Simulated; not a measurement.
# Energies of collinear orders in KMnF₃

KMnF₃ in the cubic space group Pm3̄m, with a = 4.189 Å. Several collinear patterns were run to self-consistency, and a Heisenberg model was made from the exchange couplings of one of them. Level: LDA+U, with U = 4 eV on Mn d.

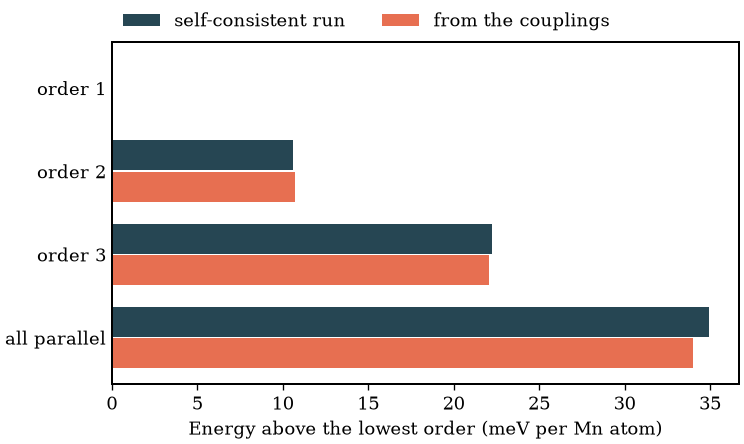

The table tells how many Mn neighbours at a given distance are antiparallel, for the strongest couplings that tell these orders apart (J in meV). Turning one neighbour from parallel to antiparallel adds 2J to the energy per atom.

| order | of 6 at 4.19 Å (J = −2.83) | of 12 at 5.92 Å (J = −0.04) | self-consistent (meV) | from couplings (meV) |
| --- | --- | --- | --- | --- |
| order 1 | 6 | 0 | 0.00 | 0.00 |
| order 2 | 4 | 8 | 10.6 | 10.7 |
| order 3 | 2 | 8 | 22.2 | 22.1 |
| all parallel | 0 | 0 | 34.9 | 34.0 |

Of the four collinear orders, order 1 is lowest, 10.6 meV under order 2. By the couplings that comes mainly from the neighbours at 4.19 Å, of which 6 point the other way in order 1 and 4 in order 2. The parallel order costs the most, 34.9 meV. Other patterns weren't tried. The couplings were taken from small rotations of the moments in the lowest state alone, yet they place the other orders to within 0.97 meV. In experiment too, the crystal is an antiferromagnet.

Values given without a source come from calculations.

What the underlying runs cost (LDA+U, spin-polarised, KMnF3, cutoff 420 eV), all on 4 threads of Arm Neoverse V2, shared host:

| run | atoms | k-mesh | wall time |
| --- | --- | --- | --- |
| SCF | 5 | 6×6×6 | 2.5 s |
| SCF | 10 | 3×6×6 | 2.3 s |
| SCF | 10 | 6×3×6 | 4.7 s |
| SCF | 10 | 6×6×3 | 3.8 s |
| SCF, exchange couplings and bands, from a saved state | 10 | 3×6×6 | 2.1 min |

Each time is that of one step. Some steps read the files of earlier runs, which need not all be listed here.
